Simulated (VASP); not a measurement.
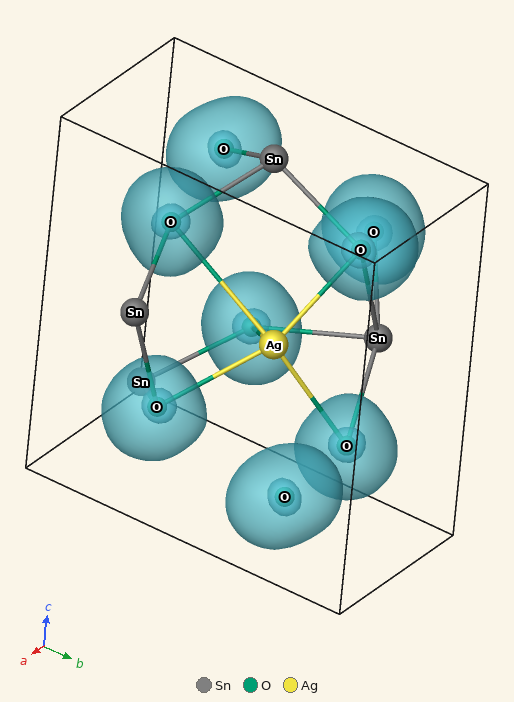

Figure. AgSn₄O₈ (cell charge +1, with a compensating background) (cell with a defect). Isosurface of the electron localisation function at 0.65 (cyan), seen slightly off an axis. Only the valence region is drawn (cores and ρ < 0.01 e/Å³ removed). Sticks mark near contacts.

The calculation used Kohn-Sham DFT of a periodic cell, PBE, VASP PAW PBE potentials, recommended (VASP).

Core electrons are frozen (PAW), and the valence fields are smoothed inside the atomic spheres.

Identify the bonds, lone pairs and shells in this picture.

Answer. The surface consists of eight regions wrapped around O (the valence shell of each), counted in one cell of 13 atoms. Regions shared between cells count once. Along the contacts the grid gives the following. Sn–O (2.04 Å): the ELF peaks at about 0.80 in the valence shell of O, 0.6 Å from its nucleus, and drops to about 0.35 between the two atoms. Ag–O (2.17 Å): the ELF peaks at about 0.80 in the valence shell of O, 0.6 Å from its nucleus, and drops to about 0.15 between the two atoms; no shared electron pair shows on this line.

The PBE single point behind this (13 atoms in its input) took 2.4 min on one MPI rank of Intel Xeon 6975P-C (Granite Rapids). Launch command: `mpirun -np 1 vasp_std > vasp.out`. The host was shared with other jobs, which can slow a run.
